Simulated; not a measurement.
# P on the O site in Sr₄P₂O: how the atoms around it move

P on the O site in Sr₄P₂O, a crystal with space group I4/mmm: neutral, in a supercell of 56 atoms whose total spin moment was set to 1 μB. The atoms were relaxed with PBEsol.

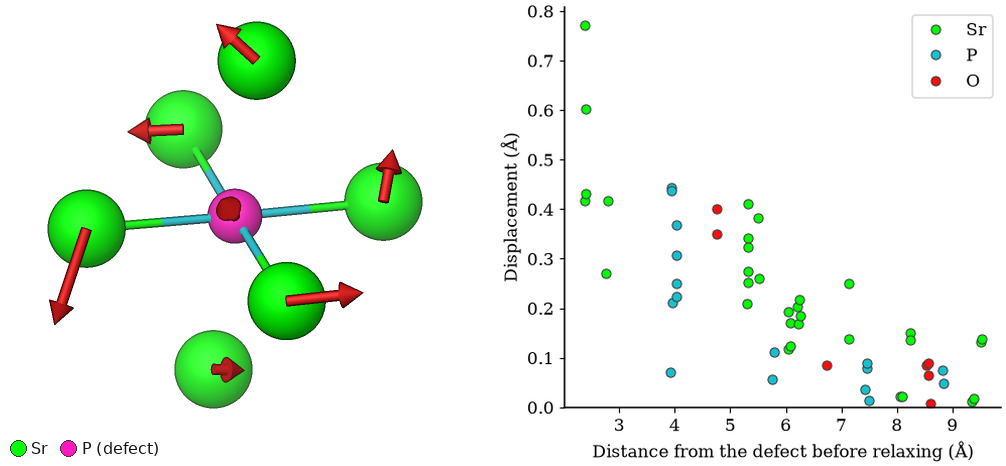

Left: the surroundings of the defect before relaxing, with arrows 2 times as long as the displacements. Right: how far each other atom moves.

The nearest neighbours of the P atom are four Sr. Their distance from it grows from 2.38 to 2.67 Å on average. They don't all do so alike: afterwards they lie between 2.64 and 2.72 Å away. Most of their motion is sideways. One Sr from farther out comes as near as that, 2.80 Å away. P itself leaves the site's centre by 0.31 Å. The largest displacement of another atom is 0.77 Å; beyond 4.8 Å, half the shortest distance between a defect and its periodic image, no atom moves by more than 0.41 Å.

Cost of the run (relaxation of atoms, PBEsol, spin-polarised, Sr32P17O7, 56 atoms, k-mesh 1×1×1, cutoff 420 eV): 15 min of wall time on 4 threads of Arm Neoverse V1, shared host.
